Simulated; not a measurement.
## Run report: VN, single-point calculation

- system: VN (2 atoms in the cell)
- method: DFT PBE, scalar-relativistic, plane waves, PAW, spin-polarised

The structure derives from an entry of the Crystallography Open Database.

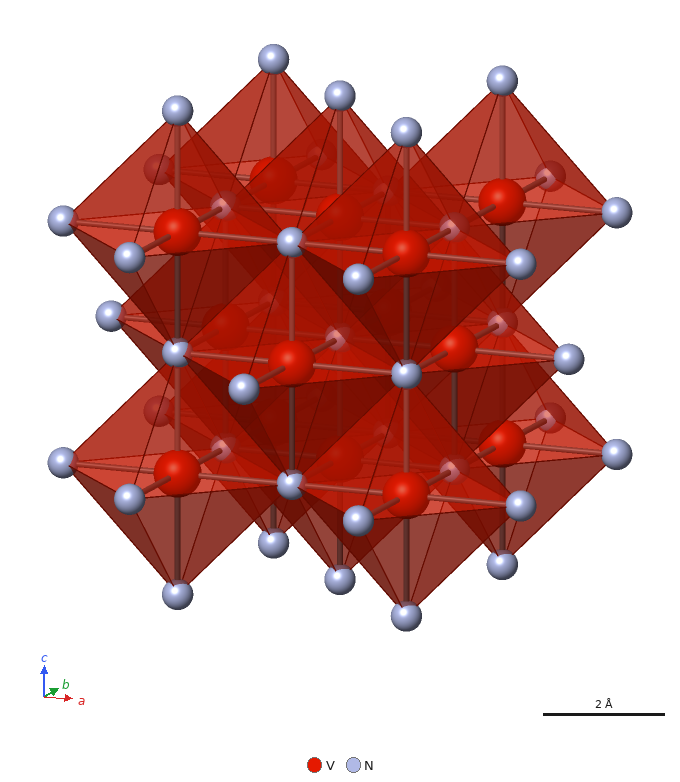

The structure (polyhedral view of the cell 4 times as large as that of the calculation, set on its symmetry axes, seen slightly off an axis; polyhedra are completed across the faces of the cell). An atom can appear more than once, as a periodic image.

The input
```yaml
crystal:
  lattice:
    - [0.0, 2.0640009277, 2.0640009277]
    - [2.0640009277, 0.0, 2.0640009277]
    - [2.0640009277, 2.0640009277, 0.0]
  atoms:
    - { symbol: V, position: [0.0, 0.0, 0.0], spin: 2.0 }
    - { symbol: "N", position: [0.5, 0.5, 0.5] }
basis:
  ecutwfc: 420
  ecutrho_ratio: 4
kpoints:
  mp_grid: { grid: [14, 14, 14] }
hamiltonian:
  xc: pbe
scf:
  occupations: { method: gaussian, width: 0.05 }
output:
  forces: true
  stress: true
  eigenvalues: true
  populations: true
magnetization:
  spin_polarized: true
```

Command:
```bash
dft run input.yaml --threads 4 --pin off --max-ram 9216MiB --backend cpu --events-out ev --progress --plain --runs-dir out
```

Log
```
Engine: dft, aarch64-unknown-linux-gnu
Pseudopotentials: kind: paw
Pseudopotential: V, paw, valence charge 13, recommended cutoff 420 eV (normal), V.paw
Pseudopotential: N, paw, valence charge 5, recommended cutoff 420 eV (normal), N.paw
Functional definition: PBE
  parameter kappa = 0.804
  parameter beta = 0.06672455060314922
  exchange = pbe_x(kappa = kappa, mu = beta*pi^2/3)
  correlation = pbe_c(beta = beta)
Crystal: 2 atoms, lattice volume = 17.586 Å³
Basis set: ecut = 420 eV, 331 PW (Γ), exchange–correlation on 40×40×40 points (8 copies of the dense FFT grid, shifted against one another)
Bands: 14, of which v1, the nominal top of the filled ones, is band 9 counted from 1 (8 counted from 0)
Symmetry: 48 space group operations
Space group: Fm-3m (ITA 225), of the structure as read, at distance tolerance 2.6e-5 Å
Magnetic group: BNS 225.116 (UNI 1618), of the structure as read, at distance tolerance 2.6e-5 Å
k-points: 104 of 2744
Non-local potential: V, projectors of the file, l = 0: 3, l = 1: 2, l = 2: 3, l = 3: 1
Non-local potential: N, projectors of the file, l = 0: 2, l = 1: 2, l = 2: 1
PAW form: soft (Blöchl's): semilocal exchange-correlation on the pseudo side does not see the compensation charge
PAW one-centre angular grid: V, 590 points (default); XC on 64 Gauss nodes
PAW one-centre angular grid: N, 110 points (default); XC on 64 Gauss nodes
Initial density: superposition of atomic densities (chi_scale 0.1, normalization cell, long waves kept (reshape's long-wave potential 0.00 eV rms))
Starting moments: Σ|m| = 2 μB on 1 of 2 sites
Initial wavefunctions: pseudopotential atomic-orbital guess
Functional: x = pbe(κ = 0.804, μ = 0.2195149727645171), c = pbe(β = 0.06672455060314922)
SCF iter   1: F=—  HF=-3299.283053 eV  |F-HF|=—  |Δ(HF+E_count)|=         —  Δρ=1.40e-1 (↑1.40e-1 ↓8.44e-2)  dr2=2.11e0  dr2_m=1.72e0  M=0.371 μB ∫|m|=0.411 μB  β_m=0.30  ethr=3.10e-3  ⟨swp⟩=4.1  Hψ=12761  notcnv=0
Mixer restart at iter 1: flushing history
preconditioner: auto → none  [metal: Δε(μ)=0.018 eV  Ē_g=11.208 eV  σ=0.050 eV  W_gap=0.20  n_scr=8 (ndim 8)  ℏωp=28.0 eV  f_vac=0.000  D(μ)=1.45/eV (n_scr^D=14)  sad-step TF]
SCF iter   2: F=—  HF=-3298.264153 eV  |F-HF|=—  |Δ(HF+E_count)|=    1.02e0  Δρ=8.42e-2 (↑8.42e-2 ↓6.59e-2)  dr2=3.81e-1  dr2_m=8.37e-1  M=0.367 μB ∫|m|=0.408 μB  β_m=0.53  ethr=3.10e-3  ⟨swp⟩=2.1  Hψ=5579  notcnv=0  defer=156
SCF iter   3: F=—  HF=-3298.300131 eV  |F-HF|=—  |Δ(HF+E_count)|=   3.60e-2  Δρ=3.14e-2 (↑3.14e-2 ↓1.97e-2)  dr2=7.36e-2  dr2_m=9.61e-2  M=0.257 μB ∫|m|=0.282 μB  β_m=0.56  ethr=2.12e-3  ⟨swp⟩=2.0  Hψ=3920  notcnv=0  defer=155
SCF iter   4: F=—  HF=-3298.344975 eV  |F-HF|=—  |Δ(HF+E_count)|=   4.48e-2  Δρ=7.96e-3 (↑2.84e-3 ↓7.96e-3)  dr2=1.05e-2  dr2_m=3.43e-3  M=0.156 μB ∫|m|=0.170 μB  β_m=0.78  ethr=4.09e-4  ⟨swp⟩=2.1  Hψ=4416  notcnv=0  defer=154
SCF iter   5: F=—  HF=-3298.349773 eV  |F-HF|=—  |Δ(HF+E_count)|=   4.80e-3  Δρ=6.86e-3 (↑6.86e-3 ↓2.31e-3)  dr2=6.64e-3  dr2_m=2.63e-3  M=0.046 μB ∫|m|=0.051 μB  β_m=0.79  ethr=5.81e-5  ⟨swp⟩=2.5  Hψ=6062  notcnv=0  defer=151
SCF iter   6: F=—  HF=-3298.350202 eV  |F-HF|=—  |Δ(HF+E_count)|=   4.29e-4  Δρ=3.44e-3 (↑3.44e-3 ↓2.59e-3)  dr2=6.59e-3  dr2_m=7.64e-5  M=0.009 μB ∫|m|=0.010 μB  β_m=0.74  ethr=3.69e-5  ⟨swp⟩=2.0  Hψ=4493  notcnv=0  defer=151
SCF iter   7: F=—  HF=-3298.350349 eV  |F-HF|=—  |Δ(HF+E_count)|=   1.47e-4  Δρ=1.42e-3 (↑1.42e-3 ↓4.89e-4)  dr2=4.22e-4  dr2_m=9.12e-5  M=0.009 μB ∫|m|=0.010 μB  β_m=0.87  ethr=3.66e-5  ⟨swp⟩=2.4  Hψ=4120  notcnv=0  defer=151
SCF iter   8: F=—  HF=-3298.350520 eV  |F-HF|=—  |Δ(HF+E_count)|=   1.71e-4  Δρ=1.98e-4 (↑1.98e-4 ↓6.32e-5)  dr2=8.58e-6  dr2_m=1.70e-6  M=0.001 μB ∫|m|=0.001 μB  β_m=0.92  ethr=2.34e-6  ⟨swp⟩=2.5  Hψ=4212  notcnv=0  defer=152
SCF iter   9: F=—  HF=-3298.350517 eV  |F-HF|=—  |Δ(HF+E_count)|=   3.12e-6  Δρ=2.74e-5 (↑2.74e-5 ↓1.37e-5)  dr2=2.72e-7  dr2_m=2.02e-8  M=0.000 μB ∫|m|=0.000 μB  β_m=0.96  ethr=4.76e-8  ⟨swp⟩=2.2  Hψ=3950  notcnv=0  defer=152
SCF iter  10: F=—  HF=-3298.350517 eV  |F-HF|=—  |Δ(HF+E_count)|=   5.26e-8  Δρ=2.74e-6 (↑2.74e-6 ↓2.37e-6)  dr2=4.89e-9  dr2_m=2.90e-11  M=0.000 μB ∫|m|=0.000 μB  β_m=0.98  ethr=1.51e-9  ⟨swp⟩=2.2  Hψ=3810  notcnv=0  defer=152
SCF iter  11: F=-3298.350517 eV  HF=-3298.350517 eV  |F-HF|=2.05e-10  |Δ(HF+E_count)|=  2.38e-10  Δρ=6.26e-7 (↑5.11e-7 ↓6.26e-7)  dr2=2.28e-10  dr2_m=4.31e-12  M=0.000 μB ∫|m|=0.000 μB  ethr=2.72e-11  ⟨swp⟩=4.1  Hψ=9956  notcnv=0
SCF 1 converged in 11 iterations: F = -3298.350517 eV  dr2 = 2.28e-10
  greatest PAW one-centre occupation: 1.000 electrons in one spin orbital (limit 2), on the V atom at site 0 (counted from 0), in its partial waves of l = 0
```

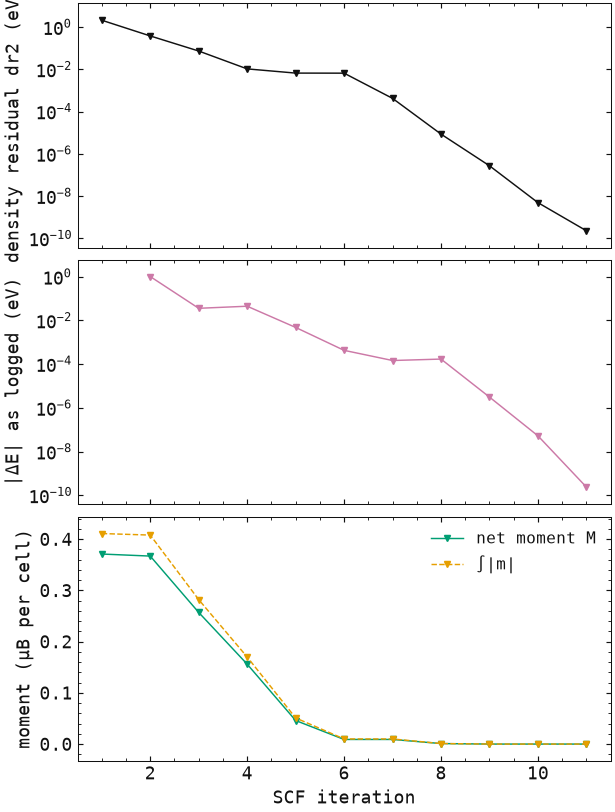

Convergence of the self-consistent field: density residual dr2, size of the energy change and magnetic moment against the SCF iteration. The residual falls at every step. The net moment goes from 0.4 to 0.0 μB per cell, and ∫|m| falls to zero.

```
WARN: the starting moments were not kept: the SCF closed with an absolute magnetisation of 4.4e-6 μB, where they sum to 2 μB in size (1 site). That is at most 0.1 of that sum. Measured as dr2_m measures the in/out step, that magnetisation stands 1.6e-11 eV from none, at or under the dr2_threshold of 1.0e-7 eV: it is no larger than a step whose dr2_m would equal this threshold. The system may hold no moment; this SCF shows only that its start led to no more than that. To try another start: raise the starting moments (crystal.atoms[].spin, magnetization.per_species, magnetization.initial_magnetization, or on a non-collinear deck that types none of these the spinor_matrix: blocks that start its atoms; where the total moment is fixed, keep their sum and leave initial_magnetization as it is; typed ones take the place of any that the run laid by itself, positive ones on a crystal's lanthanoids without a Hubbard term where scf.initial_density.shell_occupations: [] is typed) or, if the notice of its spin-set hold's release reads "site moments contracting" or "site moments show no strong build", lengthen the hold (scf.mixing.spin_hold: { on: { confirm: 4 } }). Each may lead to a state that holds a moment. A second SCF, from the converged charge density, with the starting moments and any scf.initial_density.shell_occupations laid on it anew, would have followed, and was not run: the deck does not ask for one (magnetization.retry_lost_moments is false, the default). To let it run, set magnetization.retry_lost_moments: true and run the deck again, where that key's refused combinations let it; where memory then withholds it, that run's warning says so.
SCF converged after 11 iterations
Magnetization: 0.0000 μB (9.0000 up, 9.0000 down)
Absolute magnetization: 0.0000 μB (∫|ρ↑−ρ↓|, with the PAW one-centre terms)
Spin contamination: 0.0000 ħ² per cell (⟨S²⟩ above its minimum at these occupations)
Per-site moments (μB) at R_I (Å): [(3.5329266777559275e-6, 0.8514003826762501), (2.1690801050817698e-7, 0.8514003826762501)]
Free energy (F): -3298.350517 eV
Harris-Foulkes:  -3298.350517 eV  (|F-HF|=2.05e-10)
Internal energy: -3298.348580 eV  (E = F + TS)
E sigma→0 (E₀):  -3298.349548 eV
Entropy (-TS):   -0.001938 eV (-0.969 meV/atom)
Fermi energy:    18.375491 eV
--- Per-component energies (eV) ---
  E_band       = -104.861738
  E_kinetic    = 469.228156
  E_local      = -959.782435  (includes V_loc(G=0)·N_el)
  E_nonlocal   = -1.566662
  E_hartree    = 423.137935
  E_xc         = -191.621257
  E_vxc        = -243.332486  (∫ρ·V_xc dr)
  E_paw        = -1239.309775  (= ΣΔE_a)
  E_vpaw       = -215.684137  (= ΣTr[D̂ρ^β])
  E_aug_tail   = 0.000346  (compensation charges beyond the density's cutoff)
  E_ewald      = -1798.434886
  E_smearing   = -0.001938  (= −TS)
  E_closure    = 0.000000  (closes the sum)
  Σ components = -3298.350517   (vs F -3298.350517, Δ=0.00e0)
--- Forces (eV/Å), atoms counted from 1 ---
  atom   1  V     -0.00000000     0.00000000    -0.00000000
  atom   2  N      0.00000000    -0.00000000     0.00000000
  max |Σ_I F_I| component: 1.66e-29 eV/Å
--- Stress (GPa, compression-positive) ---
       -2.560870       0.000000       0.000000
       -0.000000      -2.560870       0.000000
       -0.000000       0.000000      -2.560870
  P = ⅓ Tr σ = -2.5609 GPa (-25.609 kbar)
--- Band table (eV; the first three rows and the last of 208) ---
  k-point 0 ↑: bands = ["-47.0458", "-20.6811", "-20.6811", "-20.6811", "0.4257", "16.1440", "16.1440", "16.1440", "16.8415", "16.8415", "16.8415", "17.9029", "17.9029", "24.2497"]
  k-point 1 ↑: bands = ["-47.0423", "-20.7060", "-20.6834", "-20.6834", "0.5290", "15.4190", "15.5665", "15.5665", "17.0028", "17.0028", "17.2758", "18.4745", "18.4745", "24.5222"]
  k-point 2 ↑: bands = ["-47.0323", "-20.7751", "-20.6897", "-20.6897", "0.8283", "14.2235", "14.6811", "14.6811", "17.2726", "17.2726", "17.7396", "19.5373", "19.5373", "25.1881"]
  k-point 103 ↓: bands = ["-46.9502", "-20.9972", "-20.9408", "-20.8521", "2.6329", "12.0043", "12.3540", "12.5084", "18.0416", "18.8634", "19.5712", "20.4518", "21.2039", "30.4344"]
--- Löwdin populations: 2 sites ---
  site symbol       q [e]    m [muB]
     0      V     12.1198     0.0000
     1      N      5.8033     0.0000
  spilling = 0.004271 (of n_electrons = 18.000000)
```

Summary

| quantity | value |
| --- | --- |
| outcome | converged |
| space group (tolerance 0.01 Å) | Fm-3m (225) |
| electrons treated | 18 |
| free energy | −3298.3505 eV |
| Fermi energy | 18.375 eV |
| gap on the k-point mesh | none (metallic) |
| net moment of the cell | 0.00 μB |
| integrated absolute moment | 0.00 μB |
| pressure | −2.56 GPa |
| largest force (length of the vector) | under 0.001 eV/Å |
| hardware | 4 threads of Arm Neoverse V2, 24 GiB of memory available, shared host |
| wall time | 1.5 s (CPU time 4.5 s) |
| peak memory | 0.32 GiB |

The program warns: some starting moments were not kept.
